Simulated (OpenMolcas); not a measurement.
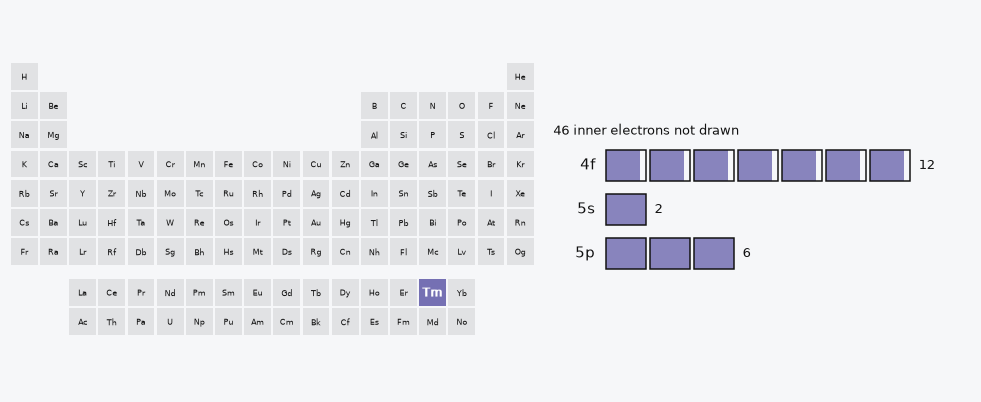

Fig. 1: Left, the place of thulium in the periodic table; right, the outer shells of the leading configuration of the lowest level: a box for each of the 2l + 1 orbitals, shaded by the share of the shell that is filled, with the electron count at the right.

**Multiconfigurational calculation: Tm³⁺ (part 1 of 2)**

Tm³⁺, among 8 point charges of −1.5 e at 2.26 Å, cube (Oh), whose field is part of the energies. Computed at this level: state-averaged CASSCF, active space 12 electrons in the shell 4f, basis ANO-RCC-VDZP, DKH2 scalar Hamiltonian, spin-orbit coupling by RASSI with atomic mean-field integrals (OpenMolcas).

The program's output (extracts):
```
--- SEWARD ---
Basis set label: TM.ANO-RCC...7S6P4D2F1G.

      Electronic valence basis set:
      ------------------
      Associated Effective Charge  69.000000 au
      Associated Actual Charge     69.000000 au
      Nuclear Model: Point charge

      Shell  nPrim  nBasis  Cartesian Spherical Contaminant
         s      25       7        X
         p      22       6        X
         d      15       4                 X
         f      11       2                 X
         g       4       1                 X
                  Relativistic Douglas-Kroll-Hess integrals:
                    - DKH order of Hamiltonian: 2
                    - DKH order of Properties : 0
                  Atomic mean-field integrals
--- RASSCF ---
Wave function specifications:
      -----------------------------

      Number of closed shell electrons          54
      Number of electrons in active shells      12
      Max number of holes in RAS1 space          0
      Max nr of electrons in RAS3 space          0
      Number of inactive orbitals               27
      Number of active orbitals                  7
      Number of secondary orbitals              34
      Spin quantum number                      1.0
      State symmetry                             1
Orbital specifications:
      -----------------------

      Symmetry species                           1   2
                                                ag  au
      Frozen orbitals                            0   0
      Inactive orbitals                         15  12
      Active orbitals                            0   7
      RAS1 orbitals                              0   0
      RAS2 orbitals                              0   7
      RAS3 orbitals                              0   0
      Secondary orbitals                        21  13
      Deleted orbitals                           0   0
      Number of basis functions                 36  32
      Number of CSFs                            21
      Number of root(s) required                21
      Iter CI   SX   CI       RASSCF       Energy    max ROT     max BLB   max BLB  Level Ln srch  Step   QN
          iter iter root      energy       change     param      element    value   shift minimum  type update
 Nr of preliminary CI iterations:   1
      Total energies have been shifted. Add               -13000.00 au
        1   1    8    0  -561.60076654    0.00E+00   6.58E-02   14  27 2  4.39E-01*  0.02   0.00    SX    NO
        2   1    9    0  -561.62589841   -2.51E-02*  7.34E-02   16  29 2 -4.39E-01*  0.00   0.00    SX    NO
        3   1    8    0  -561.59059045    3.53E-02*  7.57E-02   14  27 2  5.08E-01*  0.02   0.00    SX    NO
        4   1    9    0  -561.59413749   -3.55E-03*  7.93E-02   16  29 2 -4.79E-01*  0.00   0.00    SX    NO
        5   1    8    0  -561.55917746    3.50E-02*  2.47E-02   16  29 2  5.53E-01*  0.04   0.48    LS   YES
        6   1    9    0  -561.73441893   -1.75E-01*  2.99E-02   14  27 2  2.18E-01*  0.00   1.67    SX   YES
        7   1    9    0  -561.74646096   -1.20E-02*  2.51E-02   16  29 2 -1.70E-01*  0.00   0.55    SX   YES
        8   1    9    0  -561.75034905   -3.89E-03*  2.28E-02   16  29 2  1.56E-01*  0.00   0.53    SX   YES
        9   1    9    0  -561.75339505   -3.05E-03*  2.12E-02   16  29 2 -1.39E-01*  0.00   0.52    SX   YES
       10   1    9    0  -561.75452063   -1.13E-03*  2.02E-02   16  29 2  1.36E-01*  0.00   0.51    SX   YES
       11   1    9    0  -561.75588783   -1.37E-03*  1.95E-02   16  29 2 -1.26E-01*  0.00   0.51    SX   YES
       12   1    9    0  -561.75627110   -3.83E-04*  1.90E-02   16  29 2  1.26E-01*  0.00   0.51    SX   YES
       13   1    9    0  -561.75705477   -7.84E-04*  1.86E-02   16  29 2 -1.20E-01*  0.00   0.51    SX   YES
       14   1    9    0  -561.75714571   -9.09E-05*  1.83E-02   16  29 2  1.21E-01*  0.00   0.50    SX   YES
       15   1    9    0  -561.75766890   -5.23E-04*  1.81E-02   16  29 2 -1.16E-01*  0.00   0.51    SX   YES
       16   1    9    0  -561.75762155    4.73E-05*  1.29E-02   16  29 2  1.18E-01*  0.00   0.50    SX   YES
       17   1    8    0  -561.76555532   -7.93E-03*  3.91E-03   16  29 2 -5.05E-02*  0.00   0.70    QN   YES
       18   1    6    0  -561.76738048   -1.83E-03*  7.66E-05   12  25 2  1.66E-04*  0.00   1.00    QN   YES
       19   1    5    0  -561.76738054   -6.45E-08* -8.11E-06   12  25 2  2.46E-05   0.00   1.13    QN   YES
       20   1    4    0  -561.76738055   -1.04E-09  -6.31E-07   16  25 2 -2.17E-06   0.00   1.03    QN   YES
      Convergence after 20 iterations
       21   1    4    0  -561.76738055   -2.36E-11  -6.31E-07   16  25 2 -3.83E-07   0.00   1.03    QN   YES
      Natural orbitals and occupation numbers for root  1
      sym 2:   1.846921   1.306158   1.846921   1.846921   2.000000   1.306158   1.846921
      Natural orbitals and occupation numbers for root  2
      sym 2:   1.846921   1.306158   1.306158   1.846921   1.846921   1.846921   2.000000
      Natural orbitals and occupation numbers for root  3
      sym 2:   2.000000   1.306158   1.846921   1.306158   1.846921   1.846921   1.846921
::    RASSCF root number  1 Total energy: -13561.80433488
::    RASSCF root number  2 Total energy: -13561.80433488
::    RASSCF root number  3 Total energy: -13561.80433488
::    RASSCF root number  4 Total energy: -13561.80418962
::    RASSCF root number  5 Total energy: -13561.80418962
::    RASSCF root number  6 Total energy: -13561.80418962
::    RASSCF root number  7 Total energy: -13561.80281973
::    RASSCF root number  8 Total energy: -13561.80281973
::    RASSCF root number  9 Total energy: -13561.80276035
::    RASSCF root number 10 Total energy: -13561.80276035
::    RASSCF root number 11 Total energy: -13561.80276035
::    RASSCF root number 12 Total energy: -13561.76752755
::    RASSCF root number 13 Total energy: -13561.76752755
::    RASSCF root number 14 Total energy: -13561.76752755
::    RASSCF root number 15 Total energy: -13561.76736454
::    RASSCF root number 16 Total energy: -13561.76736454
::    RASSCF root number 17 Total energy: -13561.76736454
::    RASSCF root number 18 Total energy: -13561.76679126
::    RASSCF root number 19 Total energy: -13561.63467664
::    RASSCF root number 20 Total energy: -13561.63467664
::    RASSCF root number 21 Total energy: -13561.63467664
--- RASSCF ---
Wave function specifications:
      -----------------------------

      Number of closed shell electrons          54
      Number of electrons in active shells      12
      Max number of holes in RAS1 space          0
      Max nr of electrons in RAS3 space          0
      Number of inactive orbitals               27
      Number of active orbitals                  7
      Number of secondary orbitals              34
      Spin quantum number                      0.0
      State symmetry                             1
Orbital specifications:
      -----------------------

      Symmetry species                           1   2
                                                ag  au
      Frozen orbitals                            0   0
      Inactive orbitals                         15  12
      Active orbitals                            0   7
      RAS1 orbitals                              0   0
      RAS2 orbitals                              0   7
      RAS3 orbitals                              0   0
      Secondary orbitals                        21  13
      Deleted orbitals                           0   0
      Number of basis functions                 36  32
      Number of CSFs                            28
      Number of root(s) required                28
      Iter CI   SX   CI       RASSCF       Energy    max ROT     max BLB   max BLB  Level Ln srch  Step   QN
          iter iter root      energy       change     param      element    value   shift minimum  type update
 Nr of preliminary CI iterations:   1
        1   1    0    0-13561.68239074    0.00E+00   0.00E+00   16  29 2 -6.21E-03*  0.00   0.00    SX    NO
      Natural orbitals and occupation numbers for root  1
      sym 2:   1.972436   0.875010   1.735894   1.735894   1.972436   1.735894   1.972436
      Natural orbitals and occupation numbers for root  2
      sym 2:   1.977612   2.000000   1.977612   1.267334   1.267334   1.755054   1.755054
      Natural orbitals and occupation numbers for root  3
      sym 2:   1.481496   1.481496   1.735609   2.000000   1.735609   1.782895   1.782895
::    RASSCF root number  1 Total energy: -13561.76446304
::    RASSCF root number  2 Total energy: -13561.76318326
::    RASSCF root number  3 Total energy: -13561.76318326
::    RASSCF root number  4 Total energy: -13561.76318326
::    RASSCF root number  5 Total energy: -13561.76226935
::    RASSCF root number  6 Total energy: -13561.76226935
::    RASSCF root number  7 Total energy: -13561.76123566
::    RASSCF root number  8 Total energy: -13561.76123566
::    RASSCF root number  9 Total energy: -13561.76123566
::    RASSCF root number 10 Total energy: -13561.67666414
::    RASSCF root number 11 Total energy: -13561.67666414
::    RASSCF root number 12 Total energy: -13561.67666414
::    RASSCF root number 13 Total energy: -13561.67519330
::    RASSCF root number 14 Total energy: -13561.67519330
::    RASSCF root number 15 Total energy: -13561.65001548
::    RASSCF root number 16 Total energy: -13561.64978943
::    RASSCF root number 17 Total energy: -13561.64978943
::    RASSCF root number 18 Total energy: -13561.64978943
::    RASSCF root number 19 Total energy: -13561.64953462
::    RASSCF root number 20 Total energy: -13561.64953462
::    RASSCF root number 21 Total energy: -13561.64953462
::    RASSCF root number 22 Total energy: -13561.64833982
::    RASSCF root number 23 Total energy: -13561.64814182
::    RASSCF root number 24 Total energy: -13561.64814182
::    RASSCF root number 25 Total energy: -13561.64814182
::    RASSCF root number 26 Total energy: -13561.64806830
::    RASSCF root number 27 Total energy: -13561.64806830
::    RASSCF root number 28 Total energy: -13561.42741379
```

(Continued in part 2.) Outcome of the run: converged.

Cost: the OpenMolcas run behind this took 9.5 s of wall time on one thread of Intel Xeon Platinum 8559C (Emerald Rapids). The command was `OMP_NUM_THREADS=1 MOLCAS_MEM=2252 MOLCAS_PROJECT=a pymolcas a.inp > a.log`. The host was shared, so the time is rough.
